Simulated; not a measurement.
# Ionisation potential and electron affinity of P (layers cut from the bulk crystal), part 2 of 2

How far do hybrids and GW move each band edge of P (layers cut from the bulk crystal) on an absolute scale?

Density functionals and G0W0, plane waves, PAW, Coulomb interaction cut off across the vacuum. Known limits of the many-body steps: not at the basis limit; coarse mesh for a sheet.

So far. Step 6 (G0W0@PBE, 117 bands, 6×8×1 mesh): The gap on the mesh goes from 0.74 eV to 1.43 eV, a correction of +0.69 eV, though a band edge has moved to another state. The program marks an edge row as in doubt. Step 7 (G0W0@PBE, 312 bands, 6×8×1 mesh): Against the run with 6×8×1 mesh, 107 empty bands, screening to 24 eV, the gap moves by −0.03 eV.

## Step 8: G0W0@PBE, 661 bands, 6×8×1 mesh

Level of this step: G0W0 on PBE, plane waves, PAW.

input.yaml reads:

```yaml
crystal:
  lattice:
    - [4.4396593299, 0.0, 0.0]
    - [0.0, 3.2973472277, 0.0]
    - [0.0, 0.0, 27.4]
  atoms:
    - { symbol: P, position: [0.4175149717, 0.3983795, 0.4612761587] }
    - { symbol: P, position: [0.0824850283, 0.8983795, 0.4612761587] }
    - { symbol: P, position: [0.9175149717, 0.8983795, 0.5387238413] }
    - { symbol: P, position: [0.5824850283, 0.3983795, 0.5387238413] }
  periodic: [true, true, false]
kpoints:
  mp_grid: { grid: [6, 8, 1] }
hamiltonian:
  xc: pbe
  pseudopotentials: { kind: paw, paw: { folder: "./paw" } }
scf:
  occupations: { method: fixed }
  convergence: { dr2_threshold: 1.0e-10 }
gw:
  n_empty_bands: 651
  ecut_chi: 80.0
  qp_bands: [v2, c2]
  qp_kpoints: band_edges
  screening: { model: contour_deformation }
```

Command:

```console
> dft run input.yaml --threads 3 --pin off --max-ram 92160MiB --backend cuda --events-out ev --progress --plain --runs-dir out --devices 1 --max-vram 13GiB
```

Numbers of over 12 decimals in the logs are rounded to 6 here.

Log:

```text
GPUs: using 1 of 1 available (devices: 1).
[...]
GPU FFT provider: cuFFT
GPU libraries: cuBLAS 13.8.2, cuFFT 12.4.0, cuSOLVER 12.3.4
Crystal: 4 atoms, lattice volume = 401.111 Å³
Basis set: ecut = 420 eV, 7891 PW (Γ)
Bands: 14, of which v1, the nominal top of the filled ones, is band 10 counted from 1 (9 counted from 0)
Symmetry: 8 space group operations
[...]
k-points: 20 of 48
[...]
1    12     -2.4106    -8.6782    -4.2616   -13.4397  0.6772    -1.8696    -1.9106  root
[...]
19     9     -6.2207   -15.4932     1.7666   -13.2443  0.6682    -6.7388    -6.7030  root
    19    10     -6.2207   -15.4932     1.7666   -13.2443  0.6682    -6.7388    -6.7030  root
    19    11     -2.5186    -7.4329    -3.9814   -11.8556  0.6893    -2.0491    -2.0773  root
    19    12     -2.5186    -7.4329    -3.9814   -11.8556  0.6893    -2.0491    -2.0773  root
[key lines of the parts left out:]
SCF converged after 10 iterations
Free energy (F): -3022.627271 eV
Fermi energy:    -4.918342 eV
```

Wall time 83 s (1 × NVIDIA H100 80GB HBM3 (shared by 6 runs) with 3 threads of AMD EPYC 7R13 (Zen 3), shared host); peak memory 4.1 GiB.

This step gave:

```
bands summed                                 : 661
plane waves in the screening matrix          : 653
G0W0 gap on the mesh                         : 1.513 eV
k of the valence top                         : 0, 0, 0
k of the conduction bottom                   : 0, 0, 0
starting gap on the mesh                     : 0.7373 eV
least direct G0W0 gap on the computed points : 1.513 eV
```

Against the run with 6×8×1 mesh, 302 empty bands, screening to 48 eV, the gap moves by +0.11 eV.

## Step 9: G0W0@PBE, 1207 bands, 6×8×1 mesh

Edit input.yaml of step 8 so:

```diff
@@ -18,6 +18,5 @@
   occupations: { method: fixed }
-  convergence: { dr2_threshold: 1.0e-10 }
 gw:
-  n_empty_bands: 651
-  ecut_chi: 80.0
+  n_empty_bands: 1197
+  ecut_chi: 120.0
   qp_bands: [v2, c2]
```

Log:

```text
GPUs: using 1 of 1 available (devices: 1).
[...]
GPU FFT provider: cuFFT
GPU libraries: cuBLAS 13.8.2, cuFFT 12.4.0, cuSOLVER 12.3.4
Crystal: 4 atoms, lattice volume = 401.111 Å³
Basis set: ecut = 420 eV, 7891 PW (Γ)
Bands: 14, of which v1, the nominal top of the filled ones, is band 10 counted from 1 (9 counted from 0)
Symmetry: 8 space group operations
[...]
k-points: 20 of 48
[...]
2    10     -5.3911   -15.6273     1.0995   -13.9792  0.6790    -5.9916    -5.9398  root
[...]
19     9     -6.2208   -15.4932     1.6591   -13.2444  0.6666    -6.8798    -6.8104  root
    19    10     -6.2208   -15.4932     1.6591   -13.2444  0.6666    -6.8798    -6.8104  root
    19    11     -2.5187    -7.4330    -4.0756   -11.8557  0.6883    -2.1565    -2.1717  root
    19    12     -2.5187    -7.4330    -4.0756   -11.8557  0.6883    -2.1565    -2.1717  root
[key lines of the parts left out:]
SCF converged after 8 iterations
Free energy (F): -3022.627271 eV
Fermi energy:    -4.918499 eV
```

Run time: 2.2 min. Hardware: 1 × NVIDIA H100 80GB HBM3 (shared by 6 runs) with 3 threads; peak memory 8.2 GiB.

This step gave:

| Property | Result |
| --- | --- |
| bands summed | 1207 |
| plane waves in the screening matrix | 1143 |
| G0W0 gap on the mesh | 1.554 eV |
| k of the valence top | 0, 0, 0 |
| k of the conduction bottom | 0, 0, 0 |
| starting gap on the mesh | 0.7373 eV |
| least direct G0W0 gap on the computed points | 1.554 eV |

Against the run with 6×8×1 mesh, 651 empty bands, screening to 80 eV, the gap moves by +0.04 eV.

## Step 10: Edges on one scale

Energies in eV below the vacuum level of the top face. Times are wall times on 1 × NVIDIA H100 80GB HBM3 (shared by 6 runs) with 3 threads of AMD EPYC 7R13 (Zen 3), shared host. The host was busy with other work, so they are no guide to cost.

```csv
level,mesh,ionisation potential,electron affinity,difference,time
PBE,4×6×1,4.91,4.17,0.73,18 s
r2SCAN,6×8×1,5.09,4.19,0.90,18 s
HSE06,4×6×1,5.35,3.94,1.41,39 s
PBE0,4×6×1,5.70,3.60,2.10,36 s
"G0W0@PBE, 117 bands",6×8×1,4.78,3.35,1.43,30 s
"G0W0@PBE, 312 bands",6×8×1,5.09,3.69,1.40,36 s
"G0W0@PBE, 661 bands",6×8×1,5.32,3.81,1.51,83 s
"G0W0@PBE, 1207 bands",6×8×1,5.45,3.90,1.55,2.2 min
```

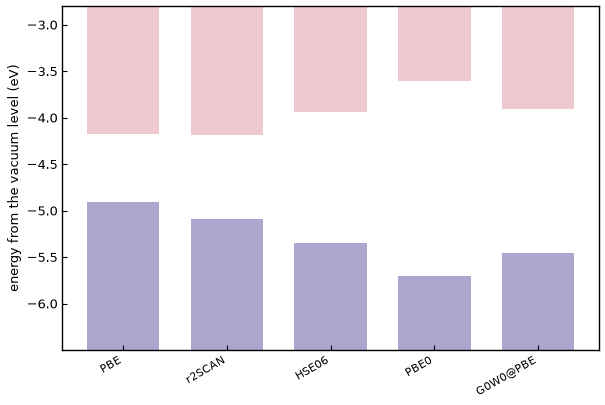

Valence (lower) and conduction (upper) bands against the vacuum level.

## Step 11: Summary of results

```json
{"PBE": "IP 4.91 eV, EA 4.17 eV", "r2SCAN": "IP 5.09 eV, EA 4.19 eV", "HSE06": "IP 5.35 eV, EA 3.94 eV", "PBE0": "IP 5.70 eV, EA 3.60 eV", "G0W0@PBE, 1207 bands (short of the band limit)": "IP 5.45 eV, EA 3.90 eV", "estimated G0W0 limit": "IP 5.61 eV, EA 4.01 eV", "known limits": "not at the basis limit; coarse mesh for a sheet"}
```

**Reading.** From 117 to 1207 bands the ionisation potential grows by +0.68 eV while the gap changes by +0.12 eV. A line in one over the bands estimates limits of 5.61 eV and 4.01 eV; the pair below gives 5.54 eV for the first, so the estimate is still climbing and is likely low. Against PBE, G0W0 at that limit moves the valence edge by −0.70 eV and the conduction edge by +0.17 eV. Absolute G0W0 levels, the valence edge above all, usually converge more slowly with bands than the gap, and all values hold for this one mesh. The mesh in the plane is coarse for a sheet; gap and any exciton binding can still move on denser ones. The program marks a band-edge row as in doubt, so the gap is less sure than its digits.

[Paths, hosts, dates, memory and timing lines, banners, echoed tables and standing remarks are left out of the program output.]

[Logs are printed without paths, hosts, clocks, repeated set-up lines and the standing remarks that a program may print on its own settings, such as how far it seeks lower states.]

[Runs of the session that timed out or met a known fault of the program may be left out.]

[Cells called generated may have been cut or substituted from an entry of the Crystallography Open Database or the Materials Project.]

[Hosts, paths, dates, database ids (printed as entryN), source tags and the programs' standing remarks are cut or masked in the printed files.]
